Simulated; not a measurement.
# C_N in AlN: formation energy and charge states

C on an N site (C_N) in AlN (P6₃mc), in a supercell of 72 atoms. The total energies were computed with r²SCAN. Formation energies are given with chemical potentials of the pure elements. For N that is the N-rich limit. Other conditions shift all charge states alike, by an amount that depends on the compounds of C too. Each straight piece belongs to one charge state, whose charge is the slope; dots mark the transition levels.

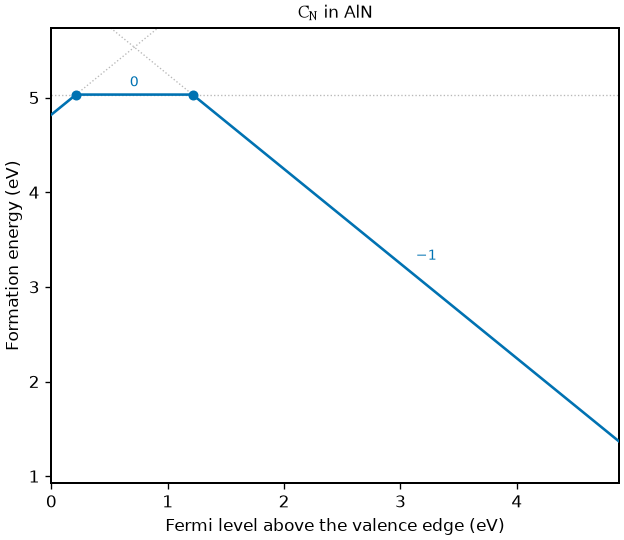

As the Fermi level rises through the gap, the lowest state goes +1 → 0 → −1. The transition levels are ε(+1/0) = 0.21 eV and ε(0/−1) = 1.21 eV, counted from the valence edge.

```
charge state  formation energy at the valence edge (eV)  at the conduction edge (eV)
          +1                                       4.82                         9.70
           0                                       5.03                         5.03
          −1                                       6.25                         1.37
```

Charge states from +1 to −1 were run. The corrections for finite cell size reach 0.26 eV. The gap is 4.88 eV in r²SCAN, as a rule still less than the measured one. C is taken from the pure element. If one of its compounds is more stable under these conditions, the defect costs more, by the same amount in every charge state.

Measured cost of this study's runs, whether or not they are used above, all on 4 threads of AMD EPYC 7R13 (Zen 3), shared host:

| run | level | formula | atoms | charge | k-mesh | cutoff | runs | wall time |
| --- | --- | --- | --- | --- | --- | --- | --- | --- |
| relaxation of atoms | r2SCAN | Al36CN35 | 72 | -1 | 1×1×1 | 500 eV | 1 | 66 s |
| relaxation of atoms | r2SCAN, spin-polarised | Al36CN35 | 72 | 0 | 1×1×1 | 500 eV | 1 | 2.1 min |
| relaxation of atoms | r2SCAN | Al36CN35 | 72 | +1 | 1×1×1 | 500 eV | 1 | 1.7 min |
| relaxation of atoms | r2SCAN, spin-polarised | Al36CN35 | 72 | +1 | 1×1×1 | 500 eV | 1 | 2.5 min |
| relaxation of atoms and bands | r2SCAN | AlN | 8 | 0 | 3×3×1 | 500 eV | 1 | 8.1 s |
| SCF, from a saved state | r2SCAN | Al36CN35 | 72 | -1 | 2×2×2 | 500 eV | 1 | 50 s |
| SCF, from a saved state | r2SCAN, spin-polarised | Al36CN35 | 72 | 0 | 2×2×2 | 500 eV | 3 | 2.1 to 3.9 min each |
| SCF and fields at the nuclei, from a saved state | r2SCAN, spin-polarised | Al36CN35 | 72 | 0 | 2×2×2 | 500 eV | 1 | 2.2 min |
| SCF, from a saved state | r2SCAN | Al36CN35 | 72 | +1 | 2×2×2 | 500 eV | 1 | 54 s |
| SCF and fields at the nuclei, from a saved state | r2SCAN, spin-polarised | Al36CN35 | 72 | +1 | 2×2×2 | 500 eV | 1 | 2.2 min |
| SCF and bands | r2SCAN | AlN | 8 | 0 | 6×6×2 | 500 eV | 1 | 5.6 s |
| place-levels (post-processing) | r2SCAN | Al36CN35 | 72 | 0 | – | – | 1 | 0.59 s |

Each time is that of one step. Some steps read the files of earlier runs, which need not all be listed here.
